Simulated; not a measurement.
# GeH₂+ (doublet): one geometry, many settings at distance Ge1–H2 = 1.264 Å

Aim: run GeH₂+ (doublet) at one geometry under a spread of methods and options, and see what each costs and gives.

Program: an electronic-structure code, Gaussian basis. Level of theory: the settings change from run to run. These are calculated values, not measurements.

20 further runs of the same task are left out: 2 for a known fault of the program, 15 that didn't finish, 3 set aside as unsound or not needed.

### 1 What is computed

The geometry derives from a PBE0/def2-TZVP stationary point (not a proven minimum). One bond is set to the value named and the two fragments are kept rigid. No spin-orbit coupling is included. The filled d shell of Ge may be among the frozen orbitals whatever the setting's name suggests; the logs give the count.

3 atoms, charge 1, spin multiplicity 2.

Atoms are counted from 1 here; the program's logs count them from 0.

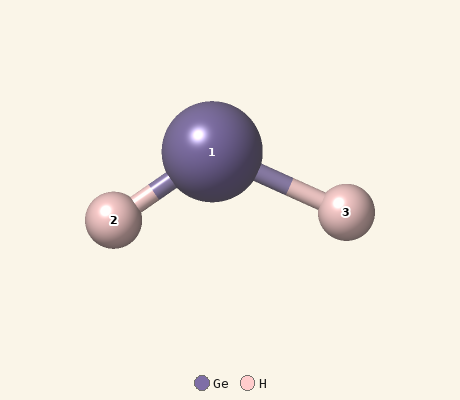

The structure; germanium purple, hydrogen pink; atoms are numbered from 1 in the order of the file.

As a file:

```xyz
3
charge 1, multiplicity 2
Ge    0.0000   -0.0187   -0.0034
H     0.0000    0.6045   -1.1030
H     0.0000    0.7464    1.3465
```

### 2 CCSD(T) on UHF/6-31G

File in.yaml:

```yaml
crystal:
  periodic: [false, false, false]
  atoms:
    - {symbol: Ge, position_ang: [0.000000, -0.018745, -0.003378]}
    - {symbol: H, position_ang: [0.000000, 0.604545, -1.103017]}
    - {symbol: H, position_ang: [0.000000, 0.746375, 1.346484]}
basis:
  gaussian: {orbitals: 6-31G, fitting: {mean_field: def2-universal-jkfit}}
total_charge: 1
magnetization: {spin_polarized: true, initial_magnetization: 1}
correlation: {method: ccsd_t, electrons: outside_noble_gas}
```

Run with:

```sh
$ dft run in.yaml --threads 1 --pin off --events-out ev --progress --plain --max-ram 2393MiB
```

Standard output:

```text
Functional definition: HF
  name "HF"
  cite "Fock, Z. Phys. 61, 126 (1930) doi:10.1007/BF01340294"
  parent pbe
  exchange = exact_x
  correlation = 0
302 factors; integrals over basis functions are off by at most 8.6e-2 eV
mean field evaluation 1: about -56485.0633 eV, gradient 5.6e0 eV
mean field evaluation 2: about -56485.3523 eV, gradient 1.7e0 eV
mean field evaluation 4: about -56485.3923 eV, gradient 2.5e-1 eV
mean field evaluation 8: about -56485.3529 eV, gradient 1.7e0 eV
mean field evaluation 16: about -56483.4221 eV, gradient 1.6e-1 eV
mean field evaluation 32: about -56483.4254 eV, gradient 9.2e-4 eV
mean field -56485.39388418 eV, -2075.7999380684 hartree, gradient 8.6e-7 eV, S^2 0.751104; 1 other end points of the search recorded, 0 dependent functions left out
determinant -56485.39388418 eV, -2075.7999380684 hartree, with singles and doubles -56486.63415347 eV, -2075.8455171244 hartree
determinant -56483.42542782 eV, -2075.7275986317 hartree, with singles and doubles -56484.86028162 eV, -2075.7803285360 hartree
14 core orbitals not correlated: weight in the atoms' cores, before any rotation towards them, 0.997 or more for the frozen orbitals, at most 0.001 for the correlated occupied ones
reference -56485.39388418 eV, -2075.7999380684 hartree; 3, 2 occupied and 16, 17 virtual orbitals, 302 factors
second order -0.88393636 eV of doubles, -0.00000000 eV of singles
cycle   1  -1.24431580 eV  change   -7.3e-2 eV  update   1.0e-2
cycle   2  -1.24902354 eV  change   -4.7e-3 eV  update   3.3e-3
cycle   3  -1.25035059 eV  change   -1.3e-3 eV  update   7.8e-4
cycle   4  -1.25061860 eV  change   -2.7e-4 eV  update   2.4e-4
cycle   5  -1.25070993 eV  change   -9.1e-5 eV  update   1.0e-4
cycle   6  -1.25071212 eV  change   -2.2e-6 eV  update   3.1e-5
cycle   7  -1.25070306 eV  change    9.1e-6 eV  update   1.2e-5
cycle   8  -1.25070156 eV  change    1.5e-6 eV  update   4.1e-6
perturbative correction -0.01456081 eV, -0.0005350998 hartree
Total energy: -56486.65914654 eV, -2075.8464356028 hartree
```

Run time: 2.2 s. Hardware: 1 thread of AMD EPYC, shared host.

From the report: ⟨S²⟩ of the determinant 0.751 (pure doublet: 0.75); correlation -1.2653 eV; T1 0.009; largest double amplitude 0.05.

### 3 CCSD(T) on UHF/pcseg-2

File in.yaml:

```yaml
crystal:
  periodic: [false, false, false]
  atoms:
    - {symbol: Ge, position_ang: [0.000000, -0.018745, -0.003378]}
    - {symbol: H, position_ang: [0.000000, 0.604545, -1.103017]}
    - {symbol: H, position_ang: [0.000000, 0.746375, 1.346484]}
basis:
  gaussian: {orbitals: pcseg-2, point_charges: [{charge: 0.50, position_ang: [3.391, -0.419, 0.350]}]}
total_charge: 1
magnetization: {spin_polarized: true, initial_magnetization: 1}
correlation: {method: ccsd_t, electrons: outside_noble_gas, diis_vectors: 12}
```

Launched as before.

Standard output:

```text
Functional definition: HF
  name "HF"
  cite "Fock, Z. Phys. 61, 126 (1930) doi:10.1007/BF01340294"
  parent pbe
  exchange = exact_x
  correlation = 0
446 factors; integrals over basis functions are off by at most 9.8e-4 eV
mean field evaluation 1: about -56492.5487 eV, gradient 7.6e0 eV
mean field evaluation 2: about -56492.5498 eV, gradient 7.6e0 eV
mean field evaluation 4: about -56493.0733 eV, gradient 9.3e-1 eV
mean field evaluation 8: about -56493.0833 eV, gradient 1.5e-3 eV
mean field evaluation 16: about -56491.0849 eV, gradient 2.7e0 eV
mean field evaluation 32: about -56491.2091 eV, gradient 1.2e-3 eV
mean field -56493.08329654 eV, -2076.0825187607 hartree, gradient 4.1e-6 eV, S^2 0.755291; 1 other end points of the search recorded, 0 dependent functions left out
determinant -56493.08329654 eV, -2076.0825187607 hartree, with singles and doubles -56495.59361982 eV, -2076.1747714396 hartree
determinant -56491.20906894 eV, -2076.0136421666 hartree, with singles and doubles -56493.90591833 eV, -2076.1127495540 hartree
14 core orbitals not correlated: weight in the atoms' cores, before any rotation towards them, 0.999 or more for the frozen orbitals, at most 0.001 for the correlated occupied ones
reference -56493.08329654 eV, -2076.0825187607 hartree; 3, 2 occupied and 54, 55 virtual orbitals, 446 factors
second order -1.95038771 eV of doubles, -0.00000000 eV of singles
cycle   1  -2.43694057 eV  change   -1.9e-1 eV  update   1.5e-2
cycle   2  -2.44097984 eV  change   -4.0e-3 eV  update   4.1e-3
cycle   3  -2.44329275 eV  change   -2.3e-3 eV  update   1.4e-3
cycle   4  -2.44417063 eV  change   -8.8e-4 eV  update   4.4e-4
cycle   5  -2.44430139 eV  change   -1.3e-4 eV  update   1.7e-4
cycle   6  -2.44432953 eV  change   -2.8e-5 eV  update   8.0e-5
cycle   7  -2.44433791 eV  change   -8.4e-6 eV  update   3.8e-5
cycle   8  -2.44433130 eV  change    6.6e-6 eV  update   2.1e-5
cycle   9  -2.44432872 eV  change    2.6e-6 eV  update   1.3e-5
cycle  10  -2.44432978 eV  change   -1.1e-6 eV  update   7.1e-6
cycle  11  -2.44432964 eV  change    1.3e-7 eV  update   3.6e-6
perturbative correction -0.04346736 eV, -0.0015973960 hartree
Total energy: -56495.57109355 eV, -2076.1739436143 hartree
```

Wall time 7.5 s (1 thread of AMD EPYC, shared host).

From the report: ⟨S²⟩ of the determinant 0.755 (pure doublet: 0.75); correlation -2.4878 eV; T1 0.012; largest double amplitude 0.04.

### 4 CCSD(T)/6-31G

File in.yaml:

```yaml
crystal:
  periodic: [false, false, false]
  atoms:
    - {symbol: Ge, position_ang: [0.000000, -0.018745, -0.003378]}
    - {symbol: H, position_ang: [0.000000, 0.604545, -1.103017]}
    - {symbol: H, position_ang: [0.000000, 0.746375, 1.346484]}
basis:
  gaussian: {orbitals: 6-31G}
total_charge: 1
magnetization: {spin_polarized: true, initial_magnetization: 1}
hamiltonian: {xc: {name: PBE}}
correlation: {method: ccsd_t, electrons: valence, diis_vectors: 12}
output: {forces: true}
```

The command is unchanged.

Standard output:

```text
Functional definition: PBE
  name "PBE"
  cite "Perdew, Burke & Ernzerhof, Phys. Rev. Lett. 77, 3865 (1996) doi:10.1103/PhysRevLett.77.3865"
  parent pbe
  parameter kappa = 0.804
  parameter beta = 0.06672455060314922
  exchange = pbe_x(kappa = kappa, mu = beta*pi^2/3)
  correlation = pbe_c(beta = beta)
314 factors; integrals over basis functions are off by at most 7.9e-4 eV
mean field evaluation 1: about -56520.0162 eV, gradient 8.8e0 eV
mean field evaluation 2: about -56520.0100 eV, gradient 8.8e0 eV
mean field evaluation 4: about -56520.5439 eV, gradient 1.4e0 eV
mean field evaluation 8: about -56520.5482 eV, gradient 7.6e-3 eV
mean field evaluation 16: about -56520.5482 eV, gradient 1.0e-6 eV
mean field -56520.54822094 eV, -2077.0918361160 hartree, gradient 1.0e-6 eV, S^2 0.750219; 0 other end points of the search recorded, 0 dependent functions left out
9 core orbitals not correlated: weight in the atoms' cores, before any rotation towards them, 1.000 or more for the frozen orbitals, at most 0.000 for the correlated occupied ones
reference -56485.04305063 eV, -2075.7870451735 hartree; 8, 7 occupied and 16, 17 virtual orbitals, 314 factors
second order -5.33859129 eV of doubles, -0.22732998 eV of singles
cycle   1  -5.25679117 eV  change    3.0e-1 eV  update   4.8e-2
cycle   2  -5.44668410 eV  change   -1.9e-1 eV  update   1.6e-2
cycle   3  -5.45933527 eV  change   -1.3e-2 eV  update   6.2e-3
cycle   4  -5.45749858 eV  change    1.8e-3 eV  update   1.5e-3
cycle   5  -5.45851127 eV  change   -1.0e-3 eV  update   4.4e-4
cycle   6  -5.45855472 eV  change   -4.3e-5 eV  update   1.8e-4
cycle   7  -5.45844870 eV  change    1.1e-4 eV  update   6.9e-5
cycle   8  -5.45848518 eV  change   -3.6e-5 eV  update   3.0e-5
cycle   9  -5.45848244 eV  change    2.7e-6 eV  update   9.4e-6
cycle  10  -5.45847946 eV  change    3.0e-6 eV  update   3.2e-6
cycle  11  -5.45848043 eV  change   -9.7e-7 eV  update   1.2e-6
perturbative correction -0.06350191 eV, -0.0023336522 hartree
the calculation of the forces begins
Total energy: -56490.56503297 eV, -2075.9899742816 hartree
Atom 0 at     0.000000    -0.018745    -0.003378 Å, force    -0.000000    -4.243245     7.694993 eV/Å
Atom 1 at     0.000000     0.604545    -1.103017 Å, force    -0.000000     4.290071    -7.804101 eV/Å
Atom 2 at     0.000000     0.746375     1.346484 Å, force    -0.000000    -0.046826     0.109108 eV/Å
Dipole moment:    -0.000000     0.063943    -0.031809 e Å
```

Wall time 8 s (1 thread of AMD EPYC, shared host).

From the report: ⟨S²⟩ of the determinant 0.750 (pure doublet: 0.75); correlation -5.5220 eV; T1 0.015; largest double amplitude 0.05. The orbitals are Kohn-Sham ones, so correlation energy and T1 don't compare with those on Hartree-Fock orbitals.

### 5 CISD/cc-pVTZ

File in.yaml:

```yaml
crystal:
  periodic: [false, false, false]
  atoms:
    - {symbol: Ge, position_ang: [0.000000, -0.018745, -0.003378]}
    - {symbol: H, position_ang: [0.000000, 0.604545, -1.103017]}
    - {symbol: H, position_ang: [0.000000, 0.746375, 1.346484]}
basis:
  gaussian: {orbitals: cc-pVTZ}
total_charge: 1
magnetization: {spin_polarized: false, initial_magnetization: 1}
correlation: {active_space: {ras: {orbitals: [7, 1, 54], electrons: 15, max_holes: 2, max_particles: 2}, fixed_orbitals: true}}
```

Same command.

Standard output:

```text
Functional definition: HF
  name "HF"
  cite "Fock, Z. Phys. 61, 126 (1930) doi:10.1007/BF01340294"
  parent pbe
  exchange = exact_x
  correlation = 0
430 factors; integrals over basis functions are off by at most 1.1e-3 eV
mean field evaluation 1: about -56495.4499 eV, gradient 8.9e0 eV
mean field evaluation 2: about -56495.4509 eV, gradient 8.9e0 eV
mean field evaluation 4: about -56495.9289 eV, gradient 8.9e-1 eV
mean field evaluation 8: about -56495.9362 eV, gradient 5.0e-4 eV
mean field -56495.93624724 eV, -2076.1873627650 hartree, gradient 1.5e-6 eV, S^2 0.750000; 0 other end points of the search recorded, 0 dependent functions left out
reference -56495.93624724 eV, -2076.1873627650 hartree; 17, 16 occupied and 54, 55 virtual orbitals, 430 factors
state -56500.29006048 eV, -2076.3473624507 hartree
Total energy: -56500.29006048 eV, -2076.3473624507 hartree
```

Wall time 38 s (1 thread of AMD EPYC, shared host).

From the report: 188,106 determinants.

### 6 HF/aug-cc-pVDZ

File in.yaml:

```yaml
crystal:
  periodic: [false, false, false]
  atoms:
    - {symbol: Ge, position_ang: [0.000000, -0.018745, -0.003378]}
    - {symbol: H, position_ang: [0.000000, 0.604545, -1.103017]}
    - {symbol: H, position_ang: [0.000000, 0.746375, 1.346484]}
basis:
  gaussian: {orbitals: aug-cc-pVDZ}
total_charge: 1
magnetization: {spin_polarized: true, initial_magnetization: 1}
hamiltonian: {xc: hf}
output: {forces: true, orbitals: {seedname: orbitals}}
```

The command is unchanged.

Standard output:

```text
Functional definition: HF
  name "HF"
  cite "Fock, Z. Phys. 61, 126 (1930) doi:10.1007/BF01340294"
  parent pbe
  exchange = exact_x
  correlation = 0
576 factors; integrals over basis functions are off by at most 7.2e-4 eV
mean field evaluation 1: about -56493.5266 eV, gradient 6.6e0 eV
mean field evaluation 2: about -56493.5270 eV, gradient 6.6e0 eV
mean field evaluation 4: about -56494.0231 eV, gradient 4.7e-1 eV
mean field evaluation 8: about -56494.0283 eV, gradient 8.1e-4 eV
mean field -56494.02834428 eV, -2076.1172486247 hartree, gradient 1.4e-5 eV, S^2 0.754714; 0 other end points of the search recorded, 0 dependent functions left out
the calculation of the forces begins
reference -56494.02834428 eV, -2076.1172486247 hartree; 17, 16 occupied and 37, 38 virtual orbitals, 576 factors
Total energy: -56494.02834428 eV, -2076.1172486247 hartree
Atom 0 at     0.000000    -0.018745    -0.003378 Å, force    -0.000000    -4.111812     8.216422 eV/Å
Atom 1 at     0.000000     0.604545    -1.103017 Å, force     0.000000     4.374964    -7.899940 eV/Å
Atom 2 at     0.000000     0.746375     1.346484 Å, force     0.000000    -0.263152    -0.316482 eV/Å
Dipole moment:    -0.000000     0.049277    -0.020264 e Å
```

Run time: 3.4 s. Hardware: 1 thread of AMD EPYC, shared host.

From the report: ⟨S²⟩ of the determinant 0.755 (pure doublet: 0.75).

### 7 NEVPT2(1,8)/6-31G

File in.yaml:

```yaml
crystal:
  periodic: [false, false, false]
  atoms:
    - {symbol: Ge, position_ang: [0.000000, -0.018745, -0.003378]}
    - {symbol: H, position_ang: [0.000000, 0.604545, -1.103017]}
    - {symbol: H, position_ang: [0.000000, 0.746375, 1.346484]}
basis:
  gaussian: {orbitals: 6-31G}
total_charge: 1
magnetization: {spin_polarized: false, initial_magnetization: 1}
correlation: {method: sc_nevpt2, electrons: all, active_space: {window: {electrons: 1, orbitals: 8}, states: [{multiplicity: 2, weights: [1, 1, 1, 0.5]}]}}
scf: {lower_state_search: full}
```

Same command.

Standard output:

```text
Functional definition: HF
  name "HF"
  cite "Fock, Z. Phys. 61, 126 (1930) doi:10.1007/BF01340294"
  parent pbe
  exchange = exact_x
  correlation = 0
527 factors; integrals over basis functions are off by at most 4.6e-8 eV
mean field evaluation 1: about -56485.0338 eV, gradient 6.9e0 eV
mean field evaluation 2: about -56485.0538 eV, gradient 7.0e0 eV
mean field evaluation 4: about -56485.3823 eV, gradient 5.7e-1 eV
mean field evaluation 8: about -56485.3836 eV, gradient 7.7e-5 eV
mean field evaluation 16: about -56471.7810 eV, gradient 4.2e1 eV
mean field evaluation 32: about -56485.3566 eV, gradient 7.7e-1 eV
mean field -56485.38357580 eV, -2075.7995592424 hartree, gradient 2.3e-6 eV, S^2 0.750000; 3 other end points of the search recorded, 0 dependent functions left out
reference -56485.38357580 eV, -2075.7995592424 hartree; 17, 16 occupied and 16, 17 virtual orbitals, 527 factors
state -56485.24325945 eV, -2075.7944027117 hartree
state -56483.28070624 eV, -2075.7222802116 hartree
state -56476.86572883 eV, -2075.4865341399 hartree
state -56475.27376392 eV, -2075.4280305086 hartree
state -56485.24325945 eV, -2075.7944027117 hartree; corrected -56491.92571602 eV, -2076.0399784613 hartree
state -56483.28070624 eV, -2075.7222802116 hartree; corrected -56489.96760406 eV, -2075.9680191739 hartree
state -56476.86572883 eV, -2075.4865341399 hartree; corrected -56483.82124974 eV, -2075.7421448189 hartree
state -56475.27376392 eV, -2075.4280305086 hartree; corrected -56482.10149029 eV, -2075.6789448247 hartree
WARN: 4 active orbitals are nearly empty or full. The corrections depend on them more than the energy does, and are more stable in an active space without them
Total energy: -56487.64723285 eV, -2075.8827471047 hartree
```

Run time: 10 s. Hardware: 1 thread of AMD EPYC, shared host.

From the report: 6 determinants; active occupations (of the averaged states) 0.29, 0.29, 0.29, 0.14, 0.00, 0.00, 0.00, 0.00. The report marks this result as in doubt.

### 8 MP2 on UHF/cc-pVDZ

File in.yaml:

```yaml
crystal:
  periodic: [false, false, false]
  atoms:
    - {symbol: Ge, position_ang: [0.000000, -0.018745, -0.003378]}
    - {symbol: H, position_ang: [0.000000, 0.604545, -1.103017]}
    - {symbol: H, position_ang: [0.000000, 0.746375, 1.346484]}
basis:
  gaussian: {orbitals: cc-pVDZ}
total_charge: 1
magnetization: {spin_polarized: true, initial_magnetization: 1}
correlation: {method: mp2, electrons: all}
```

Same command.

Standard output:

```text
Functional definition: HF
  name "HF"
  cite "Fock, Z. Phys. 61, 126 (1930) doi:10.1007/BF01340294"
  parent pbe
  exchange = exact_x
  correlation = 0
413 factors; integrals over basis functions are off by at most 1.2e-3 eV
mean field evaluation 1: about -56493.5427 eV, gradient 6.3e0 eV
mean field evaluation 2: about -56493.5435 eV, gradient 6.3e0 eV
mean field evaluation 4: about -56493.9870 eV, gradient 4.1e-1 eV
mean field evaluation 8: about -56493.9911 eV, gradient 1.5e-6 eV
mean field -56493.99108142 eV, -2076.1158792397 hartree, gradient 1.9e-6 eV, S^2 0.754190; 0 other end points of the search recorded, 0 dependent functions left out
reference -56493.99108142 eV, -2076.1158792397 hartree; 17, 16 occupied and 20, 21 virtual orbitals, 413 factors
second order -2.32182168 eV of doubles, -0.00000000 eV of singles
Total energy: -56496.31290310 eV, -2076.2012046126 hartree
```

It took 2 s on 1 thread of AMD EPYC, shared host.

From the report: ⟨S²⟩ of the determinant 0.754 (pure doublet: 0.75).

### 9 MP2 on ROHF/aug-cc-pVDZ

in.yaml: that of step 8 with these lines changed.

```diff
@@ -7,5 +7,5 @@
 basis:
-  gaussian: {orbitals: cc-pVDZ}
+  gaussian: {orbitals: aug-cc-pVDZ}
 total_charge: 1
-magnetization: {spin_polarized: true, initial_magnetization: 1}
-correlation: {method: mp2, electrons: all}
+magnetization: {spin_polarized: false, initial_magnetization: 1}
+correlation: {method: mp2, electrons: valence}
```

Same command.

Standard output:

```text
Functional definition: HF
  name "HF"
  cite "Fock, Z. Phys. 61, 126 (1930) doi:10.1007/BF01340294"
  parent pbe
  exchange = exact_x
  correlation = 0
576 factors; integrals over basis functions are off by at most 7.2e-4 eV
mean field evaluation 1: about -56493.5177 eV, gradient 7.7e0 eV
mean field evaluation 2: about -56493.5181 eV, gradient 7.7e0 eV
mean field evaluation 4: about -56493.9780 eV, gradient 4.2e-1 eV
mean field evaluation 8: about -56493.9816 eV, gradient 2.2e-4 eV
mean field -56493.98162701 eV, -2076.1155317964 hartree, gradient 1.0e-6 eV, S^2 0.750000; 0 other end points of the search recorded, 0 dependent functions left out
mean field evaluation 16: about -56494.0279 eV, gradient 1.4e-1 eV
9 core orbitals not correlated: weight in the atoms' cores, before any rotation towards them, 1.000 or more for the frozen orbitals, at most 0.000 for the correlated occupied ones
reference -56493.98162701 eV, -2076.1155317964 hartree; 8, 7 occupied and 37, 38 virtual orbitals, 576 factors
second order -2.21469504 eV of doubles, -0.02915387 eV of singles
Total energy: -56496.22547592 eV, -2076.1979917232 hartree
```

It took 3.7 s on 1 thread of AMD EPYC, shared host.

### 10 CISD/6-31G

in.yaml: that of step 9 with these lines changed.

```diff
@@ -7,5 +7,5 @@
 basis:
-  gaussian: {orbitals: aug-cc-pVDZ}
+  gaussian: {orbitals: 6-31G}
 total_charge: 1
 magnetization: {spin_polarized: false, initial_magnetization: 1}
-correlation: {method: mp2, electrons: valence}
+correlation: {active_space: {ras: {orbitals: [2, 1, 16], electrons: 5, max_holes: 2, max_particles: 2}, fixed_orbitals: true}}
```

The command is unchanged.

Standard output:

```text
Functional definition: HF
  name "HF"
  cite "Fock, Z. Phys. 61, 126 (1930) doi:10.1007/BF01340294"
  parent pbe
  exchange = exact_x
  correlation = 0
314 factors; integrals over basis functions are off by at most 7.9e-4 eV
mean field evaluation 1: about -56485.0558 eV, gradient 6.9e0 eV
mean field evaluation 2: about -56485.0569 eV, gradient 6.9e0 eV
mean field evaluation 4: about -56485.3820 eV, gradient 5.7e-1 eV
mean field evaluation 8: about -56485.3833 eV, gradient 1.0e-4 eV
mean field -56485.38328238 eV, -2075.7995484596 hartree, gradient 1.1e-6 eV, S^2 0.750000; 0 other end points of the search recorded, 0 dependent functions left out
reference -56485.38328238 eV, -2075.7995484596 hartree; 17, 16 occupied and 16, 17 virtual orbitals, 314 factors
state -56486.62832677 eV, -2075.8453029969 hartree
Total energy: -56486.62832677 eV, -2075.8453029969 hartree
```

It took 1.6 s on 1 thread of AMD EPYC, shared host.

From the report: 1,843 determinants.

### 11 The runs in one table

Where basis and cores are those of an earlier FCI/aug-cc-pVDZ run (-56496.2147 eV), and the state is the same kind, the miss against it is given. † marks a result that the program doubts.

| level | correlated | functions | energy (eV) | from FCI (meV) | time |
| --- | --- | --- | --- | --- | --- |
| CCSD(T) on UHF/6-31G | outside noble gas | 33 | -56486.6591 |  | 2.2 s |
| CCSD(T) on UHF/pcseg-2 (beside a point charge) | outside noble gas | 71 | -56495.5711 |  | 7.5 s |
| CCSD(T)/6-31G (on PBE orbitals) | valence | 33 | -56490.5650 |  | 8 s |
| CISD/cc-pVTZ | valence | 71 | -56500.2901 |  | 38 s |
| HF/aug-cc-pVDZ |  | 54 | -56494.0283 | 2186.3 | 3.4 s |
| NEVPT2(1,8)/6-31G (mean of several states) † | all | 33 | -56487.6472 |  | 10 s |
| MP2 on UHF/cc-pVDZ | all | 37 | -56496.3129 |  | 2 s |
| MP2 on ROHF/aug-cc-pVDZ | valence | 54 | -56496.2255 |  | 3.7 s |
| CISD/6-31G | outside noble gas | 33 | -56486.6283 |  | 1.6 s |

### 12 Results

| quantity | value |
| --- | --- |
| runs | 9 |
| quickest | CISD/6-31G, 1.6 s |
| slowest | CISD/cc-pVTZ, 38 s |

In words: Total energies in different bases, with other cores or another treatment of relativity can't be set against each other. CISD/cc-pVTZ took 23 times as long as CISD/6-31G; the jobs differ in more than the method. Hartree-Fock, CASSCF and CASCI lack dynamic correlation by design.
